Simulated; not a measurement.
# Polarisability and absorbance of two-dimensional TiSe2 (model structure), part 2 of 2

Aim: how much light one layer of TiSe2 (model structure) absorbs, and at which energies. The structure is a model built here, which may or may not match a known phase.

DFT, PBE, plane-wave PAW, default files, scalar-relativistic, independent-particle optical response without local fields.

So far: Set-up; Relaxation.

## Step 3: Ground state and bands

First the ground state: is it a metal or has it a gap?

This step: DFT, PBE, plane-wave PAW, default files, scalar-relativistic, ground state.

The cell differs from the one that the last finished run ended in (c 30.260 → 18.240 Å).

File input.yaml:

```yaml
crystal:
  lattice:
    - [3.4925349144, 1.12e-08, 0.0]
    - [5.2388023618, 3.0246239763, 0.0]
    - [0.0, 0.0, 18.24]
  atoms:
    - { symbol: Se, position: [0.0, 0.3333333333, 0.4112172899] }
    - { symbol: Se, position: [0.0, 0.3333333333, 0.5887827101] }
    - { symbol: Ti, position: [0.0, 0.0, 0.5] }
kpoints:
  mp_grid: { grid: [15, 15, 1] }
  band_path:
    path:
      - [0.0, 0.0, 0.0]
      - [0.0, -0.5, 0.0]
      - [0.33333333, 0.0, 0.0]
      - [0.0, 0.0, 0.0]
    npoints: 20
scf:
  occupations: { method: fermi_dirac, width: 0.05 }
  n_extra_bands: 7
hamiltonian:
  xc: pbe
  pseudopotentials: { kind: paw }
output:
  forces: true
  stress: true
  populations: true
  write_bands: true
  write_density: true
  write_potential: true
  elf: true
  volumetric_format: npy
```

Started as:

```sh
> dft run input.yaml --threads 4 --pin off --max-ram 8192MiB --backend cpu --events-out ev --progress --plain --runs-dir out
```

Numbers of over 12 decimals in the logs are rounded to 6 here.

The log of the run:

```text
[...]
Crystal: 3 atoms, lattice volume = 192.680 Å³
Basis set: ecut = 420 eV, 3727 PW (Γ), exchange–correlation on 48×90×250 points (8 copies of the dense FFT grid, shifted against one another)
Bands: 29, of which v1, the nominal top of the filled ones, is band 22 counted from 1 (21 counted from 0)
Symmetry: 12 space group operations
[...]
k-points: 27 of 225 (time reversal used)
[...]
SCF iter   1: F=—  HF=-13440.834580 eV  |F-HF|=—  |Δ(HF+E_count)|=         —  Δρ=3.76e-3  dr2=4.91e-2  ethr=1.77e-3  ⟨swp⟩=7.6  Hψ=3722  notcnv=0  defer=10
[...]
SCF iter   8: F=-13440.834501 eV  HF=-13440.834501 eV  |F-HF|=2.76e-8  |Δ(HF+E_count)|=   4.26e-8  Δρ=3.34e-6  dr2=3.73e-8  ethr=2.27e-10  ⟨swp⟩=17.0  Hψ=5613  notcnv=0
SCF 1 converged in 8 iterations: F = -13440.834501 eV  dr2 = 3.73e-8
[...]
NSCF: frozen V_eff on 61 k-points
SCF converged after 8 iterations
Free energy (F): -13440.834501 eV
[...]
Internal energy: -13440.834167 eV  (E = F + TS)
E sigma→0 (E₀):  -13440.834334 eV
Entropy (-TS):   -0.000334 eV (-0.111 meV/atom)
Fermi energy:    -0.762080 eV
[...]
--- Forces (eV/Å), atoms counted from 1 ---
  atom   1  Se     0.00000000     0.00000000     0.00033145
  atom   2  Se     0.00000000     0.00000000    -0.00033145
  atom   3  Ti     0.00000000    -0.00000000    -0.00000000
  max |Σ_I F_I| component: 6.94e-17 eV/Å
--- Stress (GPa, compression-positive) ---
        0.002020      -0.000000      -0.000000
       -0.000000       0.002020      -0.000000
       -0.000000      -0.000000      -0.000848
  P = ⅓ Tr σ = 0.0011 GPa (0.011 kbar)
--- Band table (eV; the first three rows and the last of 27) ---
  k-point 0: bands = [... 18 lower, -1.9261, -1.6390, -1.0653, -1.0653, 0.4179, 2.0573, 2.0573, 2.2431, ... 3 higher]
  k-point 1: bands = [... 18 lower, -1.9003, -1.7337, -1.1467, -1.0776, 0.3816, 1.9214, 2.0748, 2.1234, ... 3 higher]
  k-point 2: bands = [... 18 lower, -2.0060, -1.8278, -1.3568, -1.1578, 0.2532, 1.7233, 1.7979, 1.9896, ... 3 higher]
  k-point 26: bands = [... 18 lower, -4.0577, -3.4467, -3.0634, -1.5999, 0.1594, 1.0347, 1.9968, 2.1888, ... 3 higher]
--- Löwdin populations: 3 sites ---
  site symbol       q [e]
     0     Se     16.2908
     1     Se     16.2908
     2     Ti     11.2528
  spilling = 0.003761 (of n_electrons = 44.000000)
```

Run time: 5.4 s. Hardware: 4 threads of AMD EPYC 7R13 (Zen 3), shared host; peak memory 0.69 GiB.

In the SCF lines HF is the Harris–Foulkes energy and dr2 the Hartree energy of the density residual, in eV; the loop may stop once dr2 is under the threshold and the program's other checks hold. Hψ counts applications of the Hamiltonian.

This step gave:

* free energy: -13440.8345 eV
* Fermi energy: -0.7621 eV
* gap by band count: 0.5990 eV
* electrons: 44
* symmetry operations: 12
* gap on the path: 0.5990 eV
* least direct gap on the path: 0.9322 eV

There is a gap, 0.60 eV on the path, so no carriers' term is needed.

Electronic bands along the path, in eV, zero at the Fermi level; v1 is the highest filled band, c1 the lowest empty one:

| point | v4 | v3 | v2 | v1 | c1 | c2 | c3 | c4 |
| --- | --- | --- | --- | --- | --- | --- | --- | --- |
| Γ | -1.16 | -0.88 | -0.30 | -0.30 | 1.18 | 2.82 | 2.82 | 3.00 |
| M | -2.86 | -1.62 | -0.74 | -0.61 | 0.32 | 1.99 | 2.31 | 3.42 |
| K | -3.30 | -2.69 | -2.30 | -0.84 | 0.92 | 1.80 | 2.76 | 2.95 |
| Γ | -1.16 | -0.88 | -0.30 | -0.30 | 1.18 | 2.82 | 2.82 | 3.00 |

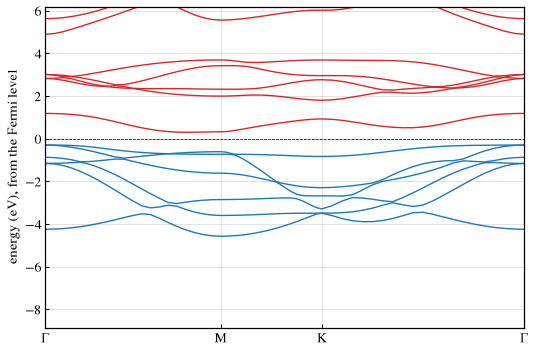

Electronic bands along the path; lines of filled and empty bands in two colours.

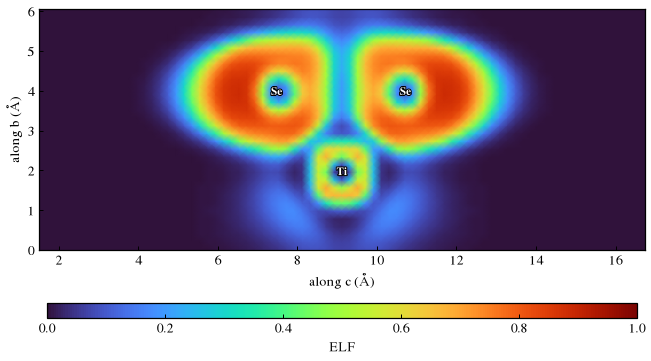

ELF in the cb plane at fractional x = 0.000, with atoms of Se and Ti within 0.2 Å of it. It is the smooth field of the valence electrons, not physical close to the nuclei. The map starts off the cell's origin, so that atoms lie inside it. The far vacuum is left out of the map.

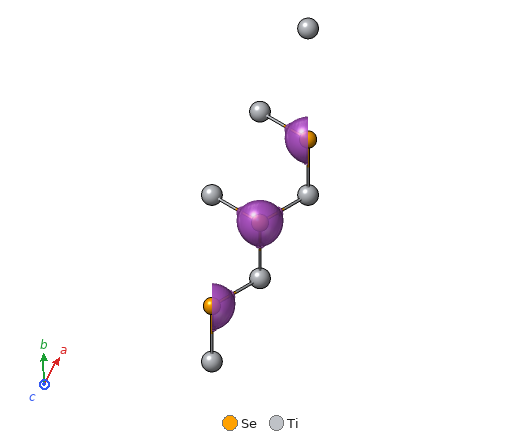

Surface of ELF = 0.8. 2×1×1 cells are drawn. Bonds to atoms that aren't drawn are left out.

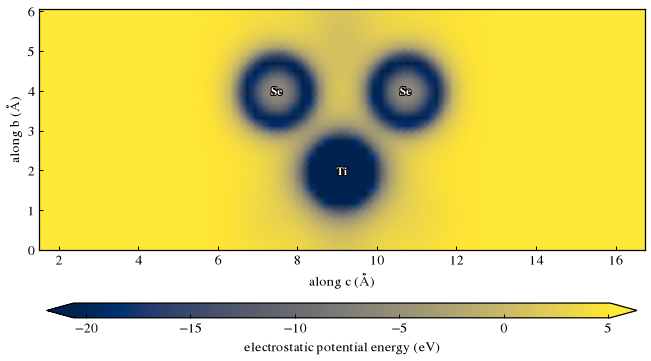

Electrostatic potential energy in the cb plane at fractional x = 0.000, with atoms of Se and Ti within 0.2 Å of it. With pseudopotentials it is smooth inside the atoms' cores, unlike the true potential. The map starts off the cell's origin, so that atoms lie inside it. The far vacuum is left out of the map.

## Step 4: Spectrum

The spectrum is a sum over vertical transitions between filled and empty bands at the fixed density, so many empty bands are needed.

This step: DFT, PBE, plane-wave PAW, default files, scalar-relativistic, independent-particle optical response without local fields.

input.yaml, the sections that differ from step 3:

```yaml
kpoints:
  mp_grid: { grid: [15, 15, 1] }
scf:
  occupations: { method: fixed }
output:
  optics:
    e_range: [0, 15]
    de: 0.05
    sigma: 0.1
    nscf_kmesh: { grid: [27, 27, 1] }
    bands: { spectra_wanted_up_to: 15 }
# crystal, hamiltonian: as in step 3
```

The log of the run:

```text
[...]
Crystal: 3 atoms, lattice volume = 192.680 Å³
Basis set: ecut = 420 eV, 3727 PW (Γ)
Bands: 27, of which v1, the nominal top of the filled ones, is band 22 counted from 1 (21 counted from 0)
Symmetry: 12 space group operations
[...]
k-points: 27 of 225 (time reversal used)
[...]
SCF iter   1: F=—  HF=-13440.835131 eV  |F-HF|=—  |Δ(HF+E_count)|=         —  Δρ=3.76e-3  dr2=4.76e-2  ethr=1.77e-3  ⟨swp⟩=5.0  Hψ=2802  notcnv=0  defer=64
[...]
SCF iter  10: F=-13440.834570 eV  HF=-13440.834570 eV  |F-HF|=1.46e-11  |Δ(HF+E_count)|=  2.95e-10  Δρ=5.71e-8  dr2=6.53e-12  ethr=1.00e-12  ⟨swp⟩=8.9  Hψ=3226  notcnv=0
SCF 1 converged in 10 iterations: F = -13440.834570 eV  dr2 = 6.53e-12
[...]
output.optics: what the bands over the 62 summed would add to eps1, eps2 and the energy-loss function is held between a lower and an upper bound (8 Lanczos steps). eps1, eps2 and their loss function (loss_summed_bands) are given on every row as the summed bands alone make them. Along an axis, on a row where the two bounds hold the loss function to about 1 % of the greater of itself and 0.5 % of |1/eps|, its cell (loss_completed) is given, with the completed eps1 and eps2 that it is formed of (a cell that is left empty reads nan in the table and null in the record). The two bounds hold it so along every axis on all 301 rows up to 15.000 eV. [rest of the remark cut]
SCF converged after 10 iterations
Free energy (F): -13440.834570 eV
[...]
Internal energy: -13440.834570 eV  (E = F + TS)
E sigma→0 (E₀):  -13440.834570 eV
Fermi energy:    -1.065418 eV
[...]
--- Band table (eV; the first three rows and the last of 27) ---
  k-point 0: bands = [... 18 lower, -1.9262, -1.6390, -1.0654, -1.0654, 0.4178, 2.0572, 2.0572, 2.2429, ... 1 higher]
  k-point 1: bands = [... 18 lower, -1.9005, -1.7337, -1.1468, -1.0777, 0.3815, 1.9213, 2.0746, 2.1233, ... 1 higher]
  k-point 2: bands = [... 18 lower, -2.0061, -1.8280, -1.3570, -1.1578, 0.2530, 1.7232, 1.7978, 1.9894, ... 1 higher]
  k-point 26: bands = [... 18 lower, -4.0578, -3.4467, -3.0635, -1.5999, 0.1592, 1.0346, 1.9966, 2.1886, ... 1 higher]
```

Run time: 50 s. Hardware: 4 threads; peak memory 1.7 GiB.

Numbers from this step:

- static polarisability along x: 8.562 Å
- onset (0.5 % absorbance, or the direct gap if higher): 0.9323 eV
- strongest absorbance peak: 3.479 eV
- peak absorbance: 21.13 %
- least direct gap on the mesh: 0.9323 eV
- bands summed: 62
- spectra valid up to: 20.50 eV
- program's estimate of the k-sum error in Im epsilon: 0.07 %
- electrons in the f-sum: 19.20

The absorbance of the free sheet, E ∥ x or y has structure finer than the step of the table below, so its rows give means over 1 eV, whole bins alone (the curve runs from 0 to 15 eV). Peaks (eV: height): 1.0: 8.76, 3.5: 21.1, 5.1: 14.7, 7.1: 5.84, 8.7: 16.3, 9.2: 14.6, 11.3: 13.1.

Absorbance of the free sheet, E ∥ x or y against photon energy; means over each step:

| photon energy (eV) | absorbance of the free sheet, E ∥ x or y (%) |
| --- | --- |
| 1 | 3.76 |
| 2 | 2.18 |
| 3 | 14.4 |
| 4 | 14.6 |
| 5 | 10.6 |
| 6 | 3.55 |
| 7 | 3.82 |
| 8 | 8.83 |
| 9 | 14.2 |
| 10 | 12.8 |
| 11 | 9.61 |
| 12 | 8.77 |
| 13 | 7.13 |
| 14 | 5.83 |

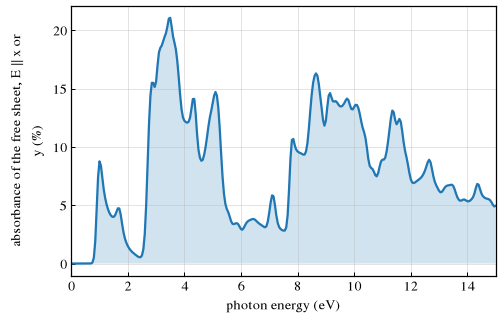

Absorbance of the free sheet, E ∥ x or y against photon energy.

The Im polarisability per area, E ∥ x or y has structure finer than the step of the table below, so its rows give means over 1 eV, whole bins alone (the curve runs from 0 to 15 eV). Peaks (eV: height): 1.0: 15.1, 3.5: 12.3, 5.1: 5.36, 8.7: 3.57.

Im polarisability per area, E ∥ x or y against photon energy; means over each step:

| photon energy (eV) | Im polarisability per area, E ∥ x or y (Å) |
| --- | --- |
| 1 | 5.66 |
| 2 | 1.99 |
| 3 | 8.94 |
| 4 | 7.00 |
| 5 | 3.79 |
| 6 | 0.968 |
| 7 | 0.894 |
| 8 | 1.91 |
| 9 | 2.91 |
| 10 | 2.34 |
| 11 | 1.52 |
| 12 | 1.28 |
| 13 | 0.934 |
| 14 | 0.697 |

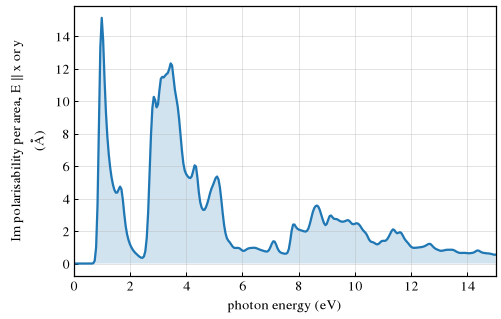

Im polarisability per area, E ∥ x or y against photon energy.

The Re polarisability per area, E ∥ x or y by photon energy:

| photon energy (eV) | Re polarisability per area, E ∥ x or y (Å) |
| --- | --- |
| 0 | 8.56 |
| 1 | 9.94 |
| 2 | 3.44 |
| 3 | 7.49 |
| 4 | -2.26 |
| 5 | -1.33 |
| 6 | -1.22 |
| 7 | 0.446 |
| 8 | 0.762 |
| 9 | 0.0270 |
| 10 | -1.02 |
| 11 | -0.723 |
| 12 | -1.43 |
| 13 | -1.15 |
| 14 | -0.924 |
| 15 | -0.848 |

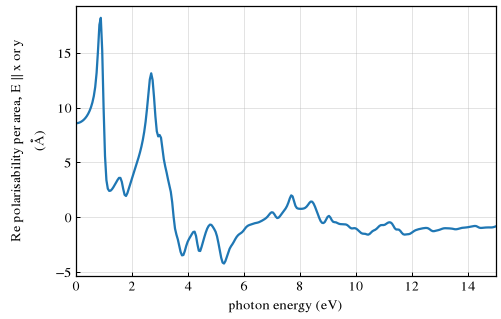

Re polarisability per area, E ∥ x or y, plotted against photon energy.

## Step 5: Static response with local fields

A static field by perturbation theory: the induced potential is included, and the Born charges come with it.

This step: DFT, PBE, plane-wave PAW, default files, scalar-relativistic, static field response by perturbation theory with local fields.

input.yaml, the sections that differ from step 4:

```yaml
crystal:
  lattice:
    - [3.4925349144, 1.12e-08, 0.0]
    - [5.2388023618, 3.0246239763, 0.0]
    - [0.0, 0.0, 18.24]
  atoms:
    - { symbol: Se, position: [0.0, 0.3333333333, 0.4112172899] }
    - { symbol: Se, position: [0.0, 0.3333333333, 0.5887827101] }
    - { symbol: Ti, position: [0.0, 0.0, 0.5] }
  periodic: [true, true, false]
dielectric: {}
# kpoints, scf, hamiltonian: as in step 4
# output: removed
```

The log of the run:

```text
[...]
Warning: crystal.symmetry: narrowed to the stabiliser of the run's FFT grids — unitary ops 12 → 6. A dielectric: run reduces its k-points by its symmetry operations and, unless it solves one direction alone, fills in the field directions that it does not solve by them, which is exact only for operations that map its FFT grids onto themselves: under any other, a row that it fills in would bear another direction's share of the grids' error, or an atom's Born charges a like atom's. Excluded: 6 operations. The run can therefore solve more perturbations, solve them on more k-points, or both, and cost more. [rest of the remark cut]
[...]
Crystal: 3 atoms, lattice volume = 319.840 Å³
Basis set: ecut = 420 eV, 6227 PW (Γ), exchange–correlation on 48×144×432 points (8 copies of the dense FFT grid, shifted against one another)
Bands: 27, of which v1, the nominal top of the filled ones, is band 22 counted from 1 (21 counted from 0)
Symmetry: 12 space group operations
k-points: 64 of 225 (irreducible under 2 space group operations, time reversal used)
[...]
SCF iter   1: F=—  HF=-13440.839532 eV  |F-HF|=—  |Δ(HF+E_count)|=         —  Δρ=2.89e-3  dr2=4.39e-2  ethr=1.77e-3  ⟨swp⟩=6.1  Hψ=7171  notcnv=0  defer=166
[...]
SCF iter  10: F=-13440.834456 eV  HF=-13440.834456 eV  |F-HF|=5.11e-10  |Δ(HF+E_count)|=   1.31e-9  Δρ=5.90e-8  dr2=1.14e-11  ethr=1.00e-12  ⟨swp⟩=14.5  Hψ=7666  notcnv=0
SCF 1 converged in 10 iterations: F = -13440.834456 eV  dr2 = 1.14e-11
[...]
DFPT response loops at Γ: preconditioner auto → none (the input reference at scf.mixing.eps_inf says where Resta's filter doesn't serve); β = 0.50; Broyden in place of MSR1
── the response to a field inside a basis, on 16×16×1 k-points: an SCF that follows is theirs, and a resumed run solves both again ──
Bands: 23, of which v1, the nominal top of the filled ones, is band 22 counted from 1 (21 counted from 0)
k-points: 72 of 256 (irreducible under 2 space group operations, time reversal used)
[...]
Eigensolver: Dense (72 Hₖ)
SCF iter   1: F=—  HF=-13440.825889 eV  |F-HF|=—  |Δ(HF+E_count)|=         —  Δρ=5.95e-5  dr2=2.85e-6  ethr=1.00e-1
[...]
SCF iter   3: F=-13440.825893 eV  HF=-13440.825893 eV  |F-HF|=2.47e-8  |Δ(HF+E_count)|=   1.19e-6  Δρ=3.81e-6  dr2=6.30e-8  ethr=1.72e-9
SCF 1 converged in 3 iterations: F = -13440.825893 eV  dr2 = 6.30e-8
[...]
SCF converged after 10 iterations
Free energy (F): -13440.834456 eV
[...]
Internal energy: -13440.834456 eV  (E = F + TS)
E sigma→0 (E₀):  -13440.834456 eV
Fermi energy:    -6.168379 eV
[...]
--- Band table (eV; the first three rows and the last of 64) ---
  k-point 0: bands = [... 18 lower, -7.0292, -6.7420, -6.1684, -6.1684, -4.6851, -3.0458, -3.0458, -2.8600, ... 1 higher]
  k-point 1: bands = [... 18 lower, -7.0034, -6.8367, -6.2498, -6.1807, -4.7215, -3.1816, -3.0283, -2.9797, ... 1 higher]
  k-point 2: bands = [... 18 lower, -7.1090, -6.9309, -6.4599, -6.2608, -4.8499, -3.3798, -3.3052, -3.1135, ... 1 higher]
  k-point 63: bands = [... 18 lower, -8.7842, -7.8457, -7.7243, -6.5130, -5.2959, -3.6977, -3.5736, -3.0431, ... 1 higher]
--- Dielectric response (ions clamped): 3 representative field directions + reference, inside a basis on a mesh of 256 k-points (Σ response iterations 15) ---
  ε∞ (high-frequency dielectric tensor):
        4.373868     0.000000     0.000000
        0.000000     4.373868     0.000000
        0.000000     0.000000     1.182771
  α∞ (the layer's polarisability for a field applied outside it; Å, Gaussian; ε∞ is over the cell's 30.278 Å):
        8.129044     0.000000     0.000000
        0.000000     8.129044     0.000000
        0.000000     0.000000     0.440372
  Born effective charges Z* (e; rows j = field, columns β = displacement):
    site 0:
        -2.22217   -0.00000    0.00000
        -0.00000   -2.22217   -0.00000
         0.00000   -0.00000   -0.12238
    site 1:
        -2.22217   -0.00000   -0.00000
        -0.00000   -2.22217    0.00000
         0.00000    0.00000   -0.12238
    site 2:
         4.44433    0.00000    0.00000
         0.00000    4.44433    0.00000
        -0.00000    0.00000    0.24476
  Z* charge neutrality: 3.121e-3 e pre-enforcement
  solved inside a basis spanned on kpoints, on 16×16×1 k-points, its susceptibility summed on 20×16×1: ε∞ is read to err by 1.9e-2, Z* by 4.0e-2 e (field_mesh: kpoints solves on kpoints); Z* is corrected for what the basis lacks
```

The job ended after 1.8 min (4 threads; peak memory 2.8 GiB; 6.8 min of CPU time).

Numbers from this step:

| Property | Result |
| --- | --- |
| static polarisability along x | 8.129 Å |

Polarisability per area with local fields (Å):

```
8.13 0.00 0.00
0.00 8.13 0.00
0.00 0.00 0.44
```

Diagonal elements. Born, by row:

| atom | Z*xx (e) | Z*yy (e) | Z*zz (e) |
| --- | --- | --- | --- |
| Se1 | -2.222 | -2.222 | -0.122 |
| Se2 | -2.222 | -2.222 | -0.122 |
| Ti3 | 4.444 | 4.444 | 0.245 |

The principal values of the polarisability per area with local fields are 0.44, 8.13 and 8.13 Å.

## Step 6: Outcome

| Property | Result |
| --- | --- |
| gap on the path | 0.599 eV |
| least direct gap on the path | 0.932 eV |
| static polarisability along x | 8.56 Å |
| onset (0.5 % absorbance, or the direct gap if higher) | 0.932 eV |
| strongest absorbance peak | 3.48 eV |
| peak absorbance | 21.1 % |
| static polarisability along x (static response with local fields) | 8.13 Å |

At this level (PBE, independent particles) the TiSe2 sheet has a static in-plane polarisability of 8.56 Å (8.13 Å with local fields) and absorbs 0.8 % of green light at normal incidence. The gap is indirect (0.60 eV), so absorption without phonons can begin only at the direct gap of 0.93 eV. Lines 0.1 eV wide carry a tail of absorption under the direct gap, past the threshold already at 0.80 eV. In the base run the highest peak of the absorbance is 21.1 % of normally incident light, at 3.48 eV (E ∥ x, up to 15 eV). With local fields and the functional's kernel the static response is 8.13 against 8.56 for independent particles (-5 %). In the base spectrum excitons and phonon-assisted transitions are missing, and so are local fields; PBE gaps are as a rule too small, which pulls the onset down and the polarisability up. In the base run ε includes the program's bounded estimate of what the bands above those summed add. In the base run the cell is 18.2 Å high, and the in-plane polarisability is (ε − 1) times that height over 4π; a run in another cell uses its own height. Besides steps told in other documents, this task had 1 step that the program refused or didn't finish and 1 step that ran out of time; those not told in a step above aren't shown.

[Logs are printed without paths, hosts, clocks, repeated set-up lines and the standing remarks that a program may print on its own settings, such as how far it seeks lower states.]

[Hosts, paths, dates, database ids (printed as entryN), source tags and the programs' standing remarks are cut or masked in the printed files.]
